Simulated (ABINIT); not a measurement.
# Neighbours in BaS, shell by shell

BaS in the cubic space group Fm3̄m; a = 6.296 Å. This is the relaxed structure, by LDA in ABINIT.

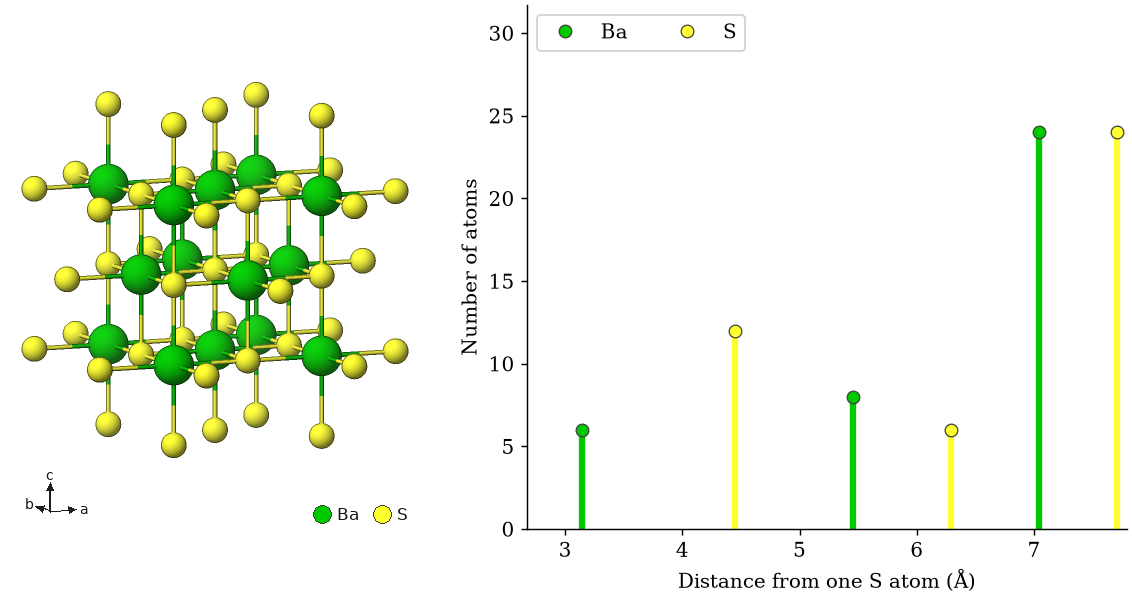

Counting outward from one S, the atoms come in shells: 6 Ba at 3.15 Å, 12 S at 4.45 Å, 8 Ba at 5.45 Å and 6 S at 6.30 Å. These are the distances at which a pair distribution function of the crystal peaks. The nearest other S atoms lie 4.45 Å away, 1.41 times as far as the first shell.

| distance (Å) | element | atoms |
| --- | --- | --- |
| 3.148 | Ba | 6 |
| 4.452 | S | 12 |
| 5.453 | Ba | 8 |
| 6.296 | S | 6 |
| 7.039 | Ba | 24 |
| 7.711 | S | 24 |

Cost of the run (ABINIT, relax cell and atoms, LDA, BaS, 2 atoms, k-mesh 6×6×6, cutoff 544.2 eV): 17 s of wall time on 8 MPI ranks of Intel Xeon at 2.70GHz, shared host.
